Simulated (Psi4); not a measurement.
**SO2 (sulfur dioxide) at SVWN5/def2-TZVPP**

Aim: the vertical ionisation energy of SO2 (sulfur dioxide) at SVWN5/def2-TZVPP, from 2 runs. 

The calculation is run with Psi4 1.11.

9 further runs of the same task are left out: 8 that didn't finish, 1 set aside as unsound or not needed.

**What was measured.**

From NIST CCCBDB, for the gas: vertical ionisation energy 12.5 eV; dipole moment 1.63 D.

The runs below are set against these values where they give the same quantity.

### 1 The structure to begin with

SO2 has 3 atoms, charge 0, and is taken as a singlet. SMILES: `O=S=O`. Geometry: relaxed at PBE0-D4/def2-TZVP.

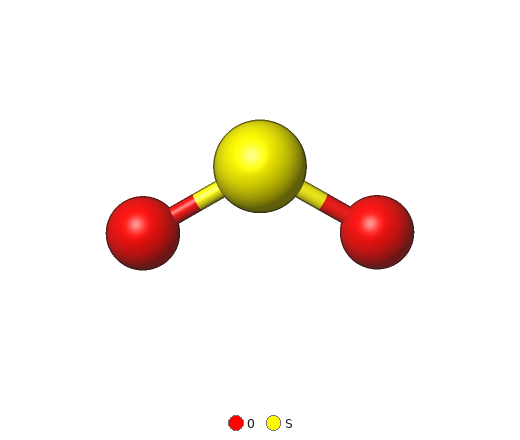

Viewed from a chosen angle; oxygen red, sulfur yellow.

### 2 Energy and gradient at SVWN5/def2-TZVPP

File input.dat:

```
memory 2.2 GB

molecule {
  0 1
  O
  S 1 1.4312
  O 2 1.431201 1 118.89286
  symmetry c1
}

set globals {
  basis                def2-TZVPP
  reference            rks
  puream               true
  e_convergence        1e-09
  d_convergence        1e-08
  scf_type             pk
  dft_radial_points    99
  dft_spherical_points 590
}

result, w = gradient('scf', dft_functional={"name": "SVWN5", "x_functionals": {"LDA_X": {}}, "c_functionals": {"LDA_C_VWN": {}}}, return_wfn=True)
oeprop(w, 'WIBERG_LOWDIN_INDICES', 'MAYER_INDICES', 'LOWDIN_CHARGES', title='SCF')
```

The run is started by

```bash
$ psi4 -n 1 input.dat output.dat
```

output.dat, cut to the lines that bear on the results:

```text
[...]
  Running in c1 symmetry.
[...]
  Nuclear repulsion =  108.393819598477336
[...]
  Multiplicity = 1
[...]
  Nalpha       = 16
  Nbeta        = 16
[...]
    Number of basis functions: 104
[...]
   @RKS iter   1:  -546.01156068564330    3.21795e-01   9.02466e-03 DIIS/ADIIS
[...]
   @RKS iter  11:  -546.30896627148786   -9.20863e-12   4.96594e-09 DIIS
[...]
    Orbital Energies [Eh]
    ---------------------
    Doubly Occupied:
       1A    -87.871319     2A    -18.666899     3A    -18.666869
       4A     -7.780979     5A     -5.836831     6A     -5.834642
       7A     -5.829935     8A     -1.061299     9A     -0.968344
      10A     -0.574936    11A     -0.461358    12A     -0.449818
      13A     -0.446409    14A     -0.351894    15A     -0.325611
      16A     -0.298380
[...]
  @RKS Final Energy:  -546.30896627148786
   => Energetics <=
    Nuclear Repulsion Energy =            108.3938195984773358
    One-Electron Energy =                -971.0770914502759297
    Two-Electron Energy =                 356.7969642773376222
    DFT Exchange-Correlation Energy =     -40.4226586970268258
    Empirical Dispersion Energy =           0.0000000000000000
    VV10 Nonlocal Energy =                  0.0000000000000000
    Total Energy =                       -546.3089662714878614
[...]
 Multipole Moments:
 ------------------------------------------------------------------------------------
     Multipole            Electronic (a.u.)      Nuclear  (a.u.)        Total (a.u.)
 ------------------------------------------------------------------------------------
 L = 1.  Multiply by 2.5417464519 to convert [e a0] to [Debye]
 Dipole X            :         -0.5323723           -0.0052594           -0.5376317
 Dipole Y            :         -0.3142601           -0.0031046           -0.3173647
 Dipole Z            :          0.0000001            0.0000000            0.0000001
 Magnitude           :                                                    0.6243141
[...]
  -Total Gradient:
     Atom            X                  Y                   Z
    ------   -----------------  -----------------  -----------------
       1        0.000382470384    -0.013104021117    -0.000000000872
       2        0.010883097688     0.006425645357     0.000000001743
       3       -0.011286959623     0.006665748207    -0.000000000872
[...]
```

It took 24 s on 1 thread of Intel Xeon at 2.50GHz (Skylake/Cascade Lake), shared host; peak memory 0.55 GiB.

### 3 The doublet cation: the energy at USVWN5/def2-TZVPP

File o2s.xyz:

```xyz
3
O2S
O     -0.974420     0.645900    -0.459510
S      0.269520     0.357380     0.186790
O      0.704900    -1.003280     0.272720
```

File calc.py:

```python
import psi4

psi4.set_memory(2200000000)
psi4.set_num_threads(1)
psi4.set_output_file('run.log', False)

with open('o2s.xyz') as f:
    atoms = ''.join(f.readlines()[2:])
mol = psi4.geometry('1 2\n' + atoms + 'symmetry c1')

psi4.set_options({
    'basis': 'def2-TZVPP',
    'reference': 'uks',
    'puream': True,
    'e_convergence': 1e-09,
    'd_convergence': 1e-08,
    'scf_type': 'pk',
    'dft_radial_points': 99,
    'dft_spherical_points': 590,
    'maxiter': 100,
})

e, wfn = psi4.energy("scf", dft_functional={"name": "SVWN5", "x_functionals": {"LDA_X": {}}, "c_functionals": {"LDA_C_VWN": {}}}, molecule=mol, return_wfn=True)
psi4.oeprop(wfn, "DIPOLE", "MULLIKEN_CHARGES", "MAYER_INDICES")
print(f'total energy {e:.8f} hartree = {e * 27.211386:.5f} eV')
for k, v in sorted(psi4.core.scalar_variables().items()):
    print(f'{k:45s} {v:18.10f}')
```

The run is started by

```bash
$ python calc.py
```

run.log, cut to the lines that bear on the results:

```text
[...]
  Running in c1 symmetry.
[...]
  Nuclear repulsion =  108.393821834018610
[...]
  Multiplicity = 2
[...]
  Nalpha       = 16
  Nbeta        = 15
[...]
    Number of basis functions: 104
[...]
   @UKS iter   1:  -545.60187558750329    7.31479e-01   7.83996e-03 DIIS/ADIIS
[...]
   @UKS iter  12:  -545.85549235713825   -2.85354e-11   9.67217e-09 DIIS
[...]
   @S^2 Observed:                7.517361198E-01
[...]
  @UKS Final Energy:  -545.85549235713825
   => Energetics <=
    Nuclear Repulsion Energy =            108.3938218340186097
    One-Electron Energy =                -960.1880136184557841
    Two-Electron Energy =                 345.9632176211310934
    DFT Exchange-Correlation Energy =     -40.0245181938321366
    Empirical Dispersion Energy =           0.0000000000000000
    VV10 Nonlocal Energy =                  0.0000000000000000
    Total Energy =                       -545.8554923571382460
[...]
 Multipole Moments:
 ------------------------------------------------------------------------------------
     Multipole            Electronic (a.u.)      Nuclear  (a.u.)        Total (a.u.)
 ------------------------------------------------------------------------------------
 L = 1.  Multiply by 2.5417464519 to convert [e a0] to [Debye]
 Dipole X            :          0.4327541            0.0041056            0.4368597
 Dipole Y            :          0.4765936            0.0045215            0.4811151
 Dipole Z            :         -0.0000000            0.0000000           -0.0000000
 Magnitude           :                                                    0.6498601
[...]
  Mulliken Charges: (a.u.)
   Center  Symbol    Alpha    Beta     Spin     Total
       1     O     4.15785  3.81091  0.34694  0.03125
       2     S     7.68431  7.37818  0.30613  0.93751
       3     O     4.15785  3.81091  0.34694  0.03125
   Total alpha = 16.00000, Total beta = 15.00000, Total charge =  1.00000
  Mayer Bond Indices:
  Total Bond Index:
  Irrep: 1 Size: 3 x 3
[...]
```

On the terminal:

```text
total energy -545.85549236 hartree = -14853.48450 eV
CURRENT ENERGY                                   -545.8554923571
CURRENT REFERENCE ENERGY                         -545.8554923571
DD SOLVATION ENERGY                                 0.0000000000
DFT FUNCTIONAL TOTAL ENERGY                      -545.8554923571
DFT TOTAL ENERGY                                 -545.8554923571
DFT VV10 ENERGY                                     0.0000000000
DFT XC ENERGY                                     -40.0245181938
GRID ELECTRONS ALPHA                               16.0000000663
GRID ELECTRONS BETA                                15.0000000614
GRID ELECTRONS TOTAL                               31.0000001277
NUCLEAR REPULSION ENERGY                          108.3938218340
ONE-ELECTRON ENERGY                              -960.1880136185
PCM POLARIZATION ENERGY                             0.0000000000
PE ENERGY                                           0.0000000000
SCF ITERATION ENERGY                             -545.8554923571
SCF ITERATIONS                                     12.0000000000
SCF TOTAL ENERGY                                 -545.8554923571
TWO-ELECTRON ENERGY                               345.9632176211
XC GRID RADIAL POINTS                              99.0000000000
XC GRID SPHERICAL POINTS                          590.0000000000
XC GRID TOTAL POINTS                           166367.0000000000
```

Run time: 20 s. Hardware: 1 thread of Intel Xeon at 2.50GHz (Skylake/Cascade Lake), shared host; peak memory 0.55 GiB.

### 4 What came out

At SVWN5/def2-TZVPP:

| quantity | value |
| --- | --- |
| singlet SO2: total energy | -546.30897 Eh |
| singlet SO2: dipole moment | 1.59 D |
| singlet SO2: HOMO energy | -8.12 eV |
| singlet SO2: LUMO energy | -4.49 eV |
| singlet SO2: HOMO–LUMO gap | 3.63 eV |
| singlet SO2: largest force on an atom | 0.674 eV/Å |
| doublet cation: total energy | -545.85549 Eh |
| doublet cation: HOMO energy (highest over α and β) | -17.40 eV |
| doublet cation: LUMO energy (lowest over α and β) | -16.62 eV |
| doublet cation: ⟨S²⟩ | 0.752 |
| vertical ionisation energy (to the doublet cation) | 12.340 eV |

The vertical ionisation energy comes to 12.34 eV (1191 kJ/mol). The largest force (singlet SO2) is 0.67 eV/Å: the shape isn't a stationary point for this species at this level. The negative HOMO energy of the first species, 8.12 eV, lies 4.22 eV below that difference. The measured vertical value is 12.50 eV (NIST CCCBDB): this level is 0.16 eV (1.3 %) too low. At SVWN5/def2-TZVPP: The measured dipole moment is 1.63 D (NIST CCCBDB); the computed value is 0.04 D (2.6 %) too low. Mulliken charges (doublet cation) run from +0.03 on O1 to +0.94 on S2.
